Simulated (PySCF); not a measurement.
# Hydrogen methyl disulfide (CH₄S₂): electronic excitations at several levels of theory

Aim: compute the electronic excitations of Hydrogen methyl disulfide (CH₄S₂) (`CSS`) at several levels, and see how far they spread and what each costs.

Programs: PySCF 2.14.0, with density-fitted response routines of our own. Each step states its level of theory. These are calculated values for one molecule in the gas phase, unless marked as measured. Atoms are numbered from 0 throughout.

**What was measured.**

From NIST CCCBDB Release 22 (SRD 101), experimental dipoles, for the gas: dipole moment 1.796 D.

How close the calculation comes is told below.

## (1) The molecule as given

7 atoms, charge 0, multiplicity 1; geometry from: MMFF94s. The atoms were then displaced at random by about 0.03 Å, so the start is not that level's minimum.

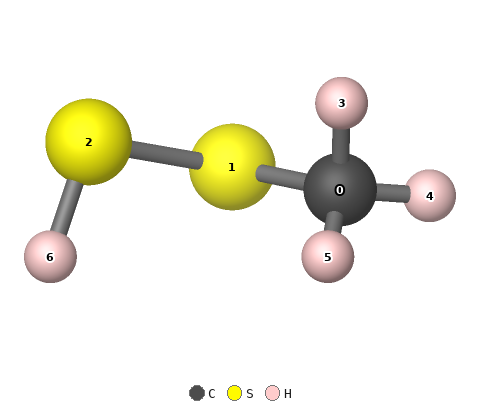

The starting geometry (carbon dark grey, sulfur yellow, hydrogen pink), atoms numbered.

## (2) Relaxing the molecule at PBE0-D3(BJ)/def2-SVP

What the job is given:

```
{"job": {"xc": "PBE0", "basis": "def2-SVP", "d3": "d3bj", "grid": 1, "shake": 0.03, "kind": "geom"}, "charge": 0, "multiplicity": 1}
C     -0.897590    -0.202530     0.031010
S      0.327290     0.630570     1.003800
S      1.821900     0.763300    -0.370900
H     -1.119530     0.514400    -0.844310
H     -1.859380    -0.271100     0.606600
H     -0.655230    -1.097770    -0.339430
H      2.474400    -0.438880    -0.155300
```

The run is started by

```sh
> OMP_NUM_THREADS=1 python probes_run.py task.json out
```

This one command runs all jobs of the session in turn.

Output:

```text
step   0  E = -836.27532039  max force = 0.102589
step   1  E = -836.28657299  max force = 0.024284
step   2  E = -836.28831862  max force = 0.010436
step   3  E = -836.28856034  max force = 0.001269
step   4  E = -836.28857988  max force = 0.000543
step   5  E = -836.28859820  max force = 0.000894
step   6  E = -836.28861054  max force = 0.000987
step   7  E = -836.28862109  max force = 0.000766
step   8  E = -836.28862557  max force = 0.000353
optimisation converged
```

It took 11 s on 1 thread of Arm Neoverse V2, shared host; peak memory 0.3 GiB.

Relaxation path:

```
step  energy from step 0 (eV)  largest force component (eV/Å)
   0                   0.0000                          5.2753
   1                  -0.3062                          1.2487
   2                  -0.3537                          0.5366
   3                  -0.3603                          0.0653
   4                  -0.3608                          0.0279
   5                  -0.3613                          0.0460
   6                  -0.3616                          0.0508
   7                  -0.3619                          0.0394
   8                  -0.3621                          0.0182
```

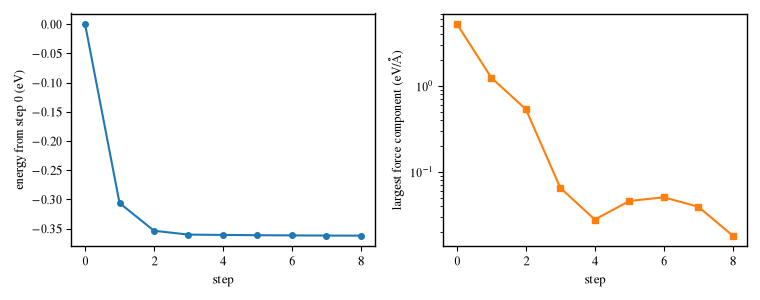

Energy and largest force along the relaxation.

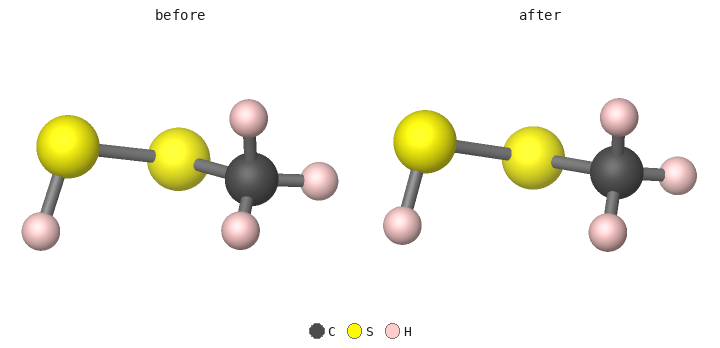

Before and after, at one scale.

Close pairs (by a distance rule), those that changed most:

```
 bond  before (Å)  after (Å)  change (Å)
C0–H5       0.999      1.100      +0.101
C0–H3       1.153      1.099      -0.054
C0–S1       1.772      1.811      +0.038
S1–S2       2.035      2.065      +0.030
S2–H6       1.385      1.357      -0.028
C0–H4       1.123      1.101      -0.022
```

The final coordinates are the input of the step that follows.

```
                         at the end point                 value
  point group (found at 0.08 Å tolerance)                    C1
rotational constants (GHz, main isotopes)  16.740, 4.376, 3.638
                        dipole moment (D)                  1.86
```

## (3) Excited states and response: PBE0/aug-cc-pVDZ

What the job is given:

```
{"job": {"kind": "uv", "xc": "PBE0", "basis": "aug-cc-pVDZ"}, "charge": 0, "multiplicity": 1}
C     -0.946404    -0.142485     0.079333
S      0.441772     0.609931     0.965364
S      1.876986     0.762480    -0.511453
H     -1.236132     0.468019    -0.786770
H     -1.781420    -0.171378     0.796693
H     -0.710722    -1.168005    -0.240186
H      2.447778    -0.460572    -0.371512
```

Method: TDDFT PBE0/aug-cc-pVDZ, vertical, gas phase, core orbitals frozen in the response.

Output:

```text
coarse grid: 6816 points
cycle   1  E = -836.5598043455  dE =  1.401e-01  |g| = 1.756e-01  |ddm| = 4.642e+00
cycle   2  E = -836.5630264401  dE = -3.222e-03  |g| = 1.594e-01  |ddm| = 7.139e-01
cycle   3  E = -836.5702259036  dE = -7.199e-03  |g| = 2.736e-02  |ddm| = 3.283e-01
cycle   4  E = -836.5704273347  dE = -2.014e-04  |g| = 9.954e-03  |ddm| = 6.074e-02
cycle   5  E = -836.5704571507  dE = -2.982e-05  |g| = 2.759e-03  |ddm| = 2.197e-02
cycle   6  E = -836.5704595553  dE = -2.405e-06  |g| = 5.364e-04  |ddm| = 5.691e-03
final grid: 56192 points
cycle   7  E = -836.5800086688  dE = -8.106e-06  |g| = 6.202e-03  |ddm| = 6.340e-02
cycle   8  E = -836.5800018994  dE =  6.769e-06  |g| = 7.895e-03  |ddm| = 2.590e-02
cycle   9  E = -836.5800189551  dE = -1.706e-05  |g| = 5.121e-04  |ddm| = 1.380e-02
cycle  10  E = -836.5800190382  dE = -8.314e-08  |g| = 7.006e-05  |ddm| = 1.043e-03
cycle  11  E = -836.5800190394  dE = -1.193e-09  |g| = 3.689e-05  |ddm| = 1.948e-04
cycle  12  E = -836.5800190398  dE = -4.413e-10  |g| = 8.610e-06  |ddm| = 9.138e-05
converged SCF energy = -836.5800190398

Static polarisability (au): isotropic 57.233, principal 46.301 52.926 72.473

Singlet excitations
state   eV       nm        f      main configurations
  1   4.5304    273.7   0.00495   H->L 0.98
  2   4.9428    250.8   0.00630   H-1->L 0.97
  3   5.6084    221.1   0.00575   H->L+1 0.94
  4   5.8877    210.6   0.02139   H-1->L+1 0.85, H-1->L+2 0.10
  5   6.0411    205.2   0.00284   H->L+2 0.87
  6   6.6171    187.4   0.02081   H->L+3 0.70, H->L+5 0.14
  7   6.6588    186.2   0.03386   H-1->L+2 0.77, H-1->L+1 0.10
  8   6.8825    180.1   0.02882   H->L+4 0.97
  9   7.0502    175.9   0.00170   H->L+5 0.71, H->L+3 0.17
 10   7.1745    172.8   0.01866   H-1->L+3 0.67, H-1->L+5 0.20

Triplet excitations (Tamm-Dancoff, eV): 3.8407 4.2431 5.3337 5.5164
```

Run time: 5.2 s. Hardware: 1 thread of Arm Neoverse V2, shared host; peak memory 0.47 GiB.

Frontier orbitals and where they lie:

```
orbital      eV                      atoms
 HOMO−3  -10.80  S2 41 %, S1 29 %, C0 18 %
 HOMO−2   -9.53  S1 43 %, S2 37 %, C0 12 %
 HOMO−1   -7.41   S2 74 %, S1 14 %, C0 6 %
   HOMO   -6.99  S1 71 %, S2 12 %, C0 10 %
   LUMO   -0.88   S2 46 %, S1 40 %, C0 5 %
 LUMO+1   -0.27  H6 41 %, H5 17 %, H3 13 %
 LUMO+2    0.19  C0 22 %, H4 19 %, H6 17 %
```

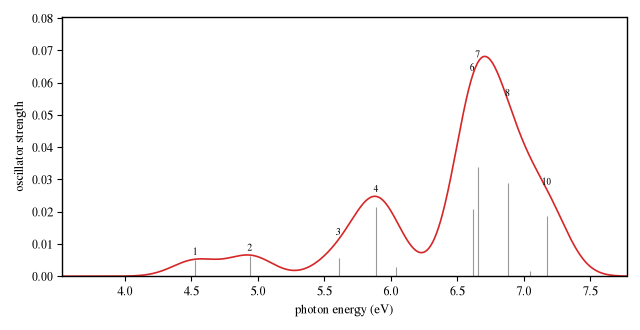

Absorption spectrum from the 10 singlet states computed; above the last one it falls off for lack of states. Lines are broadened to a width of 0.40 eV (Gaussian).

Ground-state properties from the same run:

```
           property  computed  measured
  dipole moment (D)      1.83      1.80
polarisability (Å³)      8.48         –
 HOMO–LUMO gap (eV)      6.10         –
      −ε(HOMO) (eV)      6.99         –
```

Measured: gas; NIST CCCBDB Release 22 (SRD 101), experimental dipoles.

## (4) Excited states and response: PBE0/aug-cc-pVTZ

The job, as its differences from that of step 3:

```diff
@@ -1,2 +1,2 @@
-{"job": {"kind": "uv", "xc": "PBE0", "basis": "aug-cc-pVDZ"}, "charge": 0, "multiplicity": 1}
+{"job": {"kind": "uv", "xc": "PBE0", "basis": "aug-cc-pVTZ"}, "charge": 0, "multiplicity": 1}
 C     -0.946404    -0.142485     0.079333
```

Level: TDDFT PBE0/aug-cc-pVTZ, vertical, gas phase, core orbitals frozen in the response.

Output:

```text
coarse grid: 6816 points
cycle   1  E = -836.6013195083  dE =  1.136e-01  |g| = 1.971e-01  |ddm| = 4.699e+00
cycle   2  E = -836.6045344151  dE = -3.215e-03  |g| = 1.760e-01  |ddm| = 7.549e-01
cycle   3  E = -836.6127157434  dE = -8.181e-03  |g| = 3.488e-02  |ddm| = 3.316e-01
cycle   4  E = -836.6130044815  dE = -2.887e-04  |g| = 1.331e-02  |ddm| = 6.710e-02
cycle   5  E = -836.6130545092  dE = -5.003e-05  |g| = 3.011e-03  |ddm| = 2.094e-02
cycle   6  E = -836.6130568912  dE = -2.382e-06  |g| = 9.609e-04  |ddm| = 5.220e-03
final grid: 56192 points
cycle   7  E = -836.6219792517  dE = -2.857e-05  |g| = 7.261e-03  |ddm| = 1.622e-01
cycle   8  E = -836.6219725555  dE =  6.696e-06  |g| = 8.523e-03  |ddm| = 2.256e-02
cycle   9  E = -836.6219904993  dE = -1.794e-05  |g| = 9.219e-04  |ddm| = 1.330e-02
cycle  10  E = -836.6219907259  dE = -2.265e-07  |g| = 1.099e-04  |ddm| = 1.287e-03
cycle  11  E = -836.6219907288  dE = -2.916e-09  |g| = 5.061e-05  |ddm| = 2.188e-04
cycle  12  E = -836.6219907295  dE = -6.903e-10  |g| = 1.606e-05  |ddm| = 8.997e-05
converged SCF energy = -836.6219907295

Static polarisability (au): isotropic 58.237, principal 47.297 53.905 73.511

Singlet excitations
state   eV       nm        f      main configurations
  1   4.5487    272.6   0.00486   H->L 0.98
  2   4.9531    250.3   0.00584   H-1->L 0.96
  3   5.6048    221.2   0.00559   H->L+1 0.93
  4   5.8820    210.8   0.02028   H-1->L+1 0.83, H-1->L+2 0.10
  5   6.0203    205.9   0.00279   H->L+2 0.84
  6   6.5621    188.9   0.01939   H->L+3 0.69, H->L+5 0.15
  7   6.6343    186.9   0.03345   H-1->L+2 0.78, H-1->L+1 0.11
  8   6.7951    182.5   0.02563   H->L+4 0.94
  9   6.9570    178.2   0.00275   H->L+5 0.67, H->L+3 0.19
 10   7.0927    174.8   0.01547   H-1->L+3 0.66, H-1->L+5 0.23

Triplet excitations (Tamm-Dancoff, eV): 3.8554 4.2491 5.3043 5.4853
```

Wall time 15 s (1 thread of Arm Neoverse V2, shared host); peak memory 0.77 GiB.

This run: HOMO -7.00 eV, LUMO -0.86 eV; lowest singlet 4.55 eV.

## (5) Excited states and response: PBE0/def2-TZVPD

The job, as its differences from that of step 4:

```diff
@@ -1,2 +1,2 @@
-{"job": {"kind": "uv", "xc": "PBE0", "basis": "aug-cc-pVTZ"}, "charge": 0, "multiplicity": 1}
+{"job": {"kind": "uv", "xc": "PBE0", "basis": "def2-TZVPD"}, "charge": 0, "multiplicity": 1}
 C     -0.946404    -0.142485     0.079333
```

With the program's defaults for keys left out, this is: TDDFT PBE0/def2-TZVPD, vertical, gas phase, core orbitals frozen in the response.

Output:

```text
coarse grid: 6816 points
cycle   1  E = -836.6016763060  dE =  1.062e-01  |g| = 2.095e-01  |ddm| = 2.051e+00
cycle   2  E = -836.6050089742  dE = -3.333e-03  |g| = 1.751e-01  |ddm| = 3.723e-01
cycle   3  E = -836.6129721194  dE = -7.963e-03  |g| = 4.207e-02  |ddm| = 1.645e-01
cycle   4  E = -836.6133845933  dE = -4.125e-04  |g| = 1.309e-02  |ddm| = 4.395e-02
cycle   5  E = -836.6134302936  dE = -4.570e-05  |g| = 3.305e-03  |ddm| = 1.413e-02
cycle   6  E = -836.6134328428  dE = -2.549e-06  |g| = 1.128e-03  |ddm| = 4.086e-03
final grid: 56192 points
cycle   7  E = -836.6131443983  dE = -2.114e-05  |g| = 7.771e-03  |ddm| = 7.428e-02
cycle   8  E = -836.6131382828  dE =  6.116e-06  |g| = 8.529e-03  |ddm| = 1.225e-02
cycle   9  E = -836.6131549413  dE = -1.666e-05  |g| = 1.192e-03  |ddm| = 7.432e-03
cycle  10  E = -836.6131552961  dE = -3.548e-07  |g| = 1.044e-04  |ddm| = 1.024e-03
cycle  11  E = -836.6131552987  dE = -2.598e-09  |g| = 4.395e-05  |ddm| = 1.392e-04
cycle  12  E = -836.6131552992  dE = -4.640e-10  |g| = 1.787e-05  |ddm| = 5.832e-05
converged SCF energy = -836.6131552992

Static polarisability (au): isotropic 58.302, principal 47.349 53.929 73.628

Singlet excitations
state   eV       nm        f      main configurations
  1   4.5236    274.1   0.00480   H->L 0.98
  2   4.9230    251.8   0.00578   H-1->L 0.96
  3   5.7658    215.0   0.00724   H->L+1 0.92
  4   5.9938    206.9   0.01856   H-1->L+1 0.88
  5   6.0883    203.6   0.00168   H->L+2 0.88
  6   6.6777    185.7   0.01932   H->L+3 0.88
  7   6.7649    183.3   0.02694   H-1->L+2 0.83
  8   7.0166    176.7   0.04696   H->L+4 0.93
  9   7.1679    173.0   0.01883   H->L+5 0.35, H->L+6 0.31, H-1->L+3 0.10
 10   7.2369    171.3   0.02674   H-1->L+3 0.69, H->L+6 0.10

Triplet excitations (Tamm-Dancoff, eV): 3.8298 4.2179 5.3690 5.5129
```

It took 8.9 s on 1 thread of Arm Neoverse V2, shared host; peak memory 0.64 GiB.

Key values: HOMO -6.99 eV, LUMO -0.88 eV; lowest singlet 4.52 eV.

## (6) Ultraviolet spectrum: PBE0/6-31+G*

The job, as its differences from that of step 5:

```diff
@@ -1,2 +1,2 @@
-{"job": {"kind": "uv", "xc": "PBE0", "basis": "def2-TZVPD"}, "charge": 0, "multiplicity": 1}
+{"job": {"kind": "uv", "xc": "PBE0", "basis": "6-31+G*"}, "charge": 0, "multiplicity": 1}
 C     -0.946404    -0.142485     0.079333
```

With the program's defaults for keys left out, this is: TDDFT PBE0/6-31+G*, vertical, gas phase, core orbitals frozen in the response.

Output:

```text
coarse grid: 6816 points
cycle   1  E = -836.5568733438  dE =  1.378e-01  |g| = 1.909e-01  |ddm| = 2.528e+00
cycle   2  E = -836.5621886025  dE = -5.315e-03  |g| = 1.591e-01  |ddm| = 5.583e-01
cycle   3  E = -836.5692734284  dE = -7.085e-03  |g| = 3.213e-02  |ddm| = 2.334e-01
cycle   4  E = -836.5695501739  dE = -2.767e-04  |g| = 8.330e-03  |ddm| = 5.301e-02
cycle   5  E = -836.5695703417  dE = -2.017e-05  |g| = 2.508e-03  |ddm| = 1.701e-02
cycle   6  E = -836.5695722917  dE = -1.950e-06  |g| = 4.468e-04  |ddm| = 4.609e-03
final grid: 56192 points
cycle   7  E = -836.5221832153  dE = -5.752e-06  |g| = 6.419e-03  |ddm| = 2.841e-02
cycle   8  E = -836.5221767319  dE =  6.483e-06  |g| = 8.082e-03  |ddm| = 1.588e-02
cycle   9  E = -836.5221948739  dE = -1.814e-05  |g| = 4.582e-04  |ddm| = 8.995e-03
cycle  10  E = -836.5221949377  dE = -6.382e-08  |g| = 7.384e-05  |ddm| = 8.374e-04
cycle  11  E = -836.5221949392  dE = -1.462e-09  |g| = 2.828e-05  |ddm| = 1.401e-04
cycle  12  E = -836.5221949395  dE = -2.578e-10  |g| = 8.160e-06  |ddm| = 6.941e-05
converged SCF energy = -836.5221949395

Static polarisability (au): isotropic 48.837, principal 39.089 44.209 63.213

Singlet excitations
state   eV       nm        f      main configurations
  1   4.5650    271.6   0.00597   H->L 0.98
  2   4.9765    249.1   0.00704   H-1->L 0.97
  3   5.8478    212.0   0.00684   H->L+1 0.91
  4   6.0763    204.0   0.02114   H-1->L+1 0.86, H-1->L+2 0.09
  5   6.1965    200.1   0.00126   H->L+2 0.90
  6   6.8748    180.3   0.03480   H-1->L+2 0.83, H-1->L+1 0.08
  7   7.0072    176.9   0.01880   H->L+3 0.93
  8   7.4280    166.9   0.08150   H->L+4 0.84
  9   7.5230    164.8   0.06934   H-1->L+3 0.63, H-2->L 0.10, H->L+4 0.09
 10   7.6333    162.4   0.01330   H->L+5 0.52, H-1->L+3 0.22, H->L+6 0.12

Triplet excitations (Tamm-Dancoff, eV): 3.8351 4.2380 5.5002 5.6125
```

Wall time 2.9 s (1 thread of Arm Neoverse V2, shared host); peak memory 0.38 GiB.

Key values: HOMO -7.04 eV, LUMO -0.91 eV; lowest singlet 4.57 eV.

## (7) Comparing the runs: electronic excitations

Excitations and ground-state properties, with basis size and wall time:

```
             run  lowest singlet (eV)  brightest (eV)      f  gap (eV)  α (Å³)  μ (D)  functions   time
PBE0/aug-cc-pVDZ                 4.53            6.66  0.034      6.10    8.48   1.83        113  5.2 s
PBE0/aug-cc-pVTZ                 4.55            6.63  0.033      6.14    8.63   1.78        238   15 s
 PBE0/def2-TZVPD                 4.52            7.02  0.047      6.11    8.64   1.77        165  8.9 s
    PBE0/6-31+G*                 4.57            7.43  0.082      6.12    7.24   2.04         70  2.9 s
```

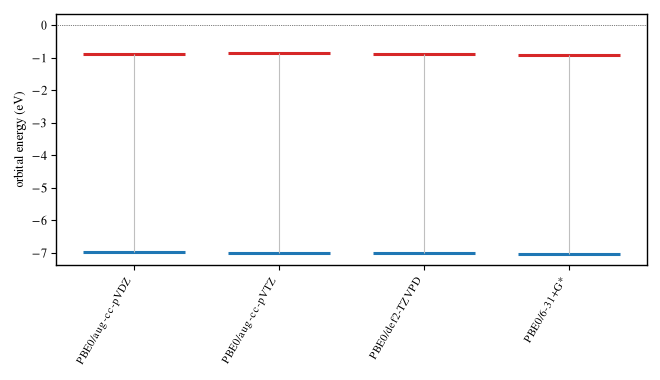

HOMO (blue) and LUMO (red) run by run.

Measured dipole: 1.80 D (gas; NIST CCCBDB Release 22 (SRD 101), experimental dipoles).

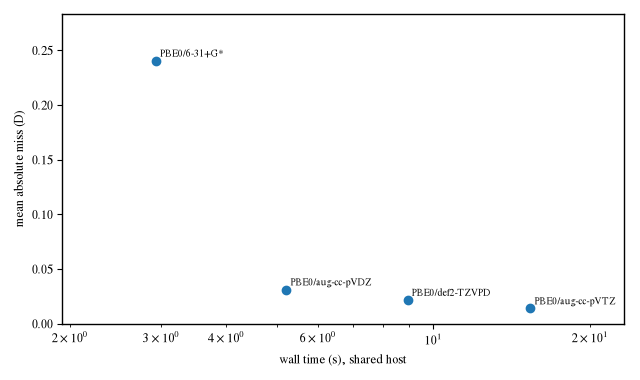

Cost against miss for the measured dipole.

## (8) Summary of results

```
                                quantity                        value
                             point group                           C1
    rotational constants (main isotopes)        16.74, 4.38, 3.64 GHz
       lowest singlet (PBE0/aug-cc-pVDZ)  4.53 eV (274 nm), f = 0.005
brightest single state of those computed  state 7, 6.66 eV, f = 0.034
                          lowest triplet                      3.84 eV
             range of the lowest singlet              4.52 to 4.57 eV
```

In words: Single values in the summary come from the first run of each kind that ended normally (PBE0/aug-cc-pVDZ), which need not be the best level. The start was shaken at random, so part of the energy gained undoes that. Relaxing lowered the energy by 0.362 eV in 8 steps; the close pair that moved most is C0–H5, from 0.999 to 1.100 Å. The lowest singlet, at 4.53 eV, is HOMO→LUMO 0.98 and is weak; of the 10 states computed, the strongest absorption comes from state 7 at 6.66 eV. The lowest triplet lies 0.69 eV below the lowest singlet (triplets in Tamm-Dancoff, singlets in full TDDFT). The dipole moment, 1.83 D, compares with 1.80 D measured. The lowest singlet runs from 4.52 eV (PBE0/def2-TZVPD) to 4.57 eV (PBE0/6-31+G*), while the orbital gap spans 6.10 to 6.14 eV. The lowest state need not be the same one in every run. For the measured dipole, PBE0/aug-cc-pVTZ misses least (0.01 D, 15 s) and PBE0/6-31+G* most (0.24 D, 2.9 s). One molecule ranks no method: errors cancel, and vibration and temperature are missing from all runs.
